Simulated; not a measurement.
# C₅H₉F: single points with varied inputs, part 2 of 2

Gaussian basis; the settings change from run to run. Earlier steps stand in the parts before.

## (9) B2PLYP/aug-cc-pVDZ

This run has atoms shaken by 0.08 Å, relativity set to scalar.

in.yaml reads:

```yaml
crystal:
  periodic: [false, false, false]
  atoms:
    - {symbol: F, position_ang: [-1.814524, 0.343862, 0.893522]}
    - {symbol: C, position_ang: [-1.213686, 0.026516, -0.436322]}
    - {symbol: C, position_ang: [-0.410611, -1.217511, -0.037712]}
    - {symbol: C, position_ang: [1.028879, -0.588131, 0.185483]}
    - {symbol: C, position_ang: [0.929480, 0.854657, 0.500312]}
    - {symbol: C, position_ang: [-0.133646, 1.175409, -0.372335]}
    - {symbol: H, position_ang: [-1.747845, -0.068948, -1.103809]}
    - {symbol: H, position_ang: [-0.813593, -1.779498, 0.702314]}
    - {symbol: H, position_ang: [-0.322603, -1.927668, -0.860253]}
    - {symbol: H, position_ang: [1.767503, -0.948171, -0.518158]}
    - {symbol: H, position_ang: [1.447908, -1.220212, 1.201248]}
    - {symbol: H, position_ang: [1.784756, 1.356430, 0.408086]}
    - {symbol: H, position_ang: [0.676552, 0.952271, 1.661835]}
    - {symbol: H, position_ang: [-0.819923, 2.138050, -0.282958]}
    - {symbol: H, position_ang: [0.251247, 1.270452, -1.632586]}
basis:
  gaussian: {orbitals: aug-cc-pVDZ}
hamiltonian: {xc: {name: B2PLYP}, pseudopotentials: {relativity: scalar}}
output: {forces: true}
```

Started as:

```
dft run in.yaml --threads 4 --pin off --events-out ev --progress --plain --max-ram 11315MiB
```

Log (excerpt; [...] marks lines left out):

```text
Functional definition: B2PLYP
  name "B2PLYP"
  cite "Grimme, J. Chem. Phys. 124, 034108 (2006) doi:10.1063/1.2148954"
  cite "Becke, Phys. Rev. A 38, 3098 (1988) doi:10.1103/PhysRevA.38.3098"
  cite "Lee, Yang & Parr, Phys. Rev. B 37, 785 (1988) doi:10.1103/PhysRevB.37.785"
[...]
2156 factors; integrals over basis functions are off by at most 5.6e-4 eV
[...]
mean field -8033.33352345 eV, -295.2195617976 hartree, gradient 1.7e-6 eV, S^2 0.000000; 0 other end points of the search recorded, 0 dependent functions left out
6 core orbitals not correlated: weight in the atoms' cores, before any rotation towards them, 1.000 or more for the frozen orbitals, at most 0.000 for the correlated occupied ones
reference -8033.33376680 eV, -295.2195707407 hartree; 18, 18 occupied and 195, 195 virtual orbitals, 2156 factors
second order -31.30638472 eV of doubles, -0.00000000 eV of singles
[...]
Atom 5 at    -0.133646     1.175409    -0.372335 Å, force    -5.122356     3.542889    -7.608914 eV/Å
Atom 6 at    -1.747845    -0.068948    -1.103809 Å, force   -10.906895    -1.016542   -12.345505 eV/Å
Atom 7 at    -0.813593    -1.779498     0.702314 Å, force    -1.338407    -1.274053     3.035898 eV/Å
Atom 8 at    -0.322603    -1.927668    -0.860253 Å, force    -0.037311    -0.096161    -0.590405 eV/Å
Atom 9 at     1.767503    -0.948171    -0.518158 Å, force     0.068505     0.450917    -0.917190 eV/Å
Atom 10 at     1.447908    -1.220212     1.201248 Å, force    -0.754166     1.669880    -2.383558 eV/Å
Atom 11 at     1.784756     1.356430     0.408086 Å, force     3.773359     2.321575    -0.867064 eV/Å
Atom 12 at     0.676552     0.952271     1.661835 Å, force     0.017371    -0.013796    -2.326335 eV/Å
Atom 13 at    -0.819923     2.138050    -0.282958 Å, force     1.785012    -1.448770     0.181873 eV/Å
Atom 14 at     0.251247     1.270452    -1.632586 Å, force    -0.622134    -0.224901     3.450230 eV/Å
Dipole moment:     0.223802    -0.108677    -0.333908 e Å
```

It took 21 s on 4 threads of Arm Neoverse V1, shared host; peak memory 0.94 GiB.

Largest force 20.660 eV/Å, dipole 2.00 D.

## (10) wB97X/aug-cc-pVDZ

This run has finite nuclei.

in.yaml reads:

```yaml
crystal:
  periodic: [false, false, false]
  atoms:
    - {symbol: F, position_ang: [-1.982121, 0.263202, 0.836131]}
    - {symbol: C, position_ang: [-1.220970, 0.036610, -0.313946]}
    - {symbol: C, position_ang: [-0.383120, -1.224121, -0.115576]}
    - {symbol: C, position_ang: [1.025845, -0.744186, 0.289910]}
    - {symbol: C, position_ang: [0.888213, 0.764184, 0.515213]}
    - {symbol: C, position_ang: [-0.217968, 1.163169, -0.455248]}
    - {symbol: H, position_ang: [-1.932017, -0.033209, -1.140790]}
    - {symbol: H, position_ang: [-0.856494, -1.841524, 0.649671]}
    - {symbol: H, position_ang: [-0.358531, -1.814927, -1.033693]}
    - {symbol: H, position_ang: [1.733146, -0.933591, -0.522319]}
    - {symbol: H, position_ang: [1.407382, -1.264785, 1.169592]}
    - {symbol: H, position_ang: [1.821496, 1.306058, 0.351992]}
    - {symbol: H, position_ang: [0.562372, 0.968292, 1.538790]}
    - {symbol: H, position_ang: [-0.670743, 2.136027, -0.257155]}
    - {symbol: H, position_ang: [0.161509, 1.168001, -1.483272]}
basis:
  gaussian: {orbitals: aug-cc-pVDZ, nuclear_model: gaussian}
hamiltonian: {xc: {name: wB97X}}
```

Launched as before.

Log (excerpt; [...] marks lines left out):

```text
Functional definition: wB97X
  name "wB97X"
  cite "Chai & Head-Gordon, J. Chem. Phys. 128, 084106 (2008) doi:10.1063/1.2834918"
  cite "Becke, J. Chem. Phys. 107, 8554 (1997) doi:10.1063/1.475007"
[...]
  # The coefficients of nought are those of the uniform gas.
[...]
      + exact_x_lr(omega)
[...]
      + integral(e_c_pw_opposite_spin*poly(b97_u_opposite, 1, cos1, cos2, cos3, cos4))
1926 factors; their error is unknown
946 factors; integrals over basis functions are off by at most 9.0e-7 eV
[...]
mean field -8048.10769772 eV, -295.7625026880 hartree, gradient 2.6e-5 eV, S^2 0.000000; 0 other end points of the search recorded, 0 dependent functions left out
reference -8048.10761575 eV, -295.7624996757 hartree; 24, 24 occupied and 195, 195 virtual orbitals, 1926 factors
Total energy: -8048.10761575 eV, -295.7624996757 hartree
```

Run time: 9 s. Hardware: 4 threads of Arm Neoverse V1, shared host; peak memory 0.74 GiB.

## (11) All runs side by side

| level | charge | multiplicity | geometry | functions | energy (eV) | time |
| --- | --- | --- | --- | --- | --- | --- |
| B97/def2-TZVPP | -1 | 2 | relaxed | 312 | -8046.909 | 84 s |
| B3LYP/def2-mTZVPP | 1 | 2 | relaxed | 164 | -8041.078 | 29 s |
| wB97M-V/def2-mTZVP | 0 | 1 | shaken | 141 | -8042.469 | 9 s |
| BLYP/pcseg-2 | 0 | 1 | relaxed | 306 | -8048.816 | 5.5 s |
| B2PLYP/6-31G* | -1 | 2 | scaled | 108 | -8031.509 | 2.7 s |
| MP2/aug-cc-pVDZ | 0 | 1 | shaken | 219 | -8023.919 | 1.4 s |
| RPBE/pcseg-2 | 0 | 1 | relaxed | 306 | -8052.004 | 3.7 s |
| B2PLYP/aug-cc-pVDZ | 0 | 1 | shaken | 219 | -8041.786 | 21 s |
| wB97X/aug-cc-pVDZ | 0 | 1 | relaxed | 219 | -8048.108 | 9 s |

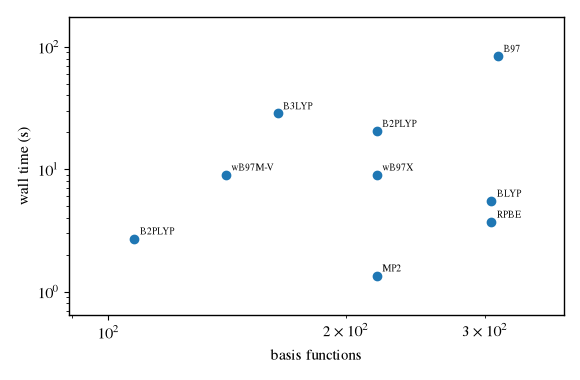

Wall time against the number of basis functions (shared host).

## (12) Results

This closing draws on all 2 parts.

| quantity | value |
| --- | --- |
| runs | 9 |
| quickest | MP2/aug-cc-pVDZ, 1.4 s |
| slowest | B97/def2-TZVPP, 84 s |
| spread of total energies, same state and geometry | 3.9 eV |

B97/def2-TZVPP took 62 times as long as MP2/aug-cc-pVDZ. The jobs differ in tasks and options as well as level. The totals spread over 4 eV; they can't be compared across methods or bases. At the PBE0-D4/def2-TZVP geometry and in the same state, the sound runs without point charges leave forces up to 1.06 eV/Å (RPBE/pcseg-2), against 20.7 eV/Å where the atoms were moved.
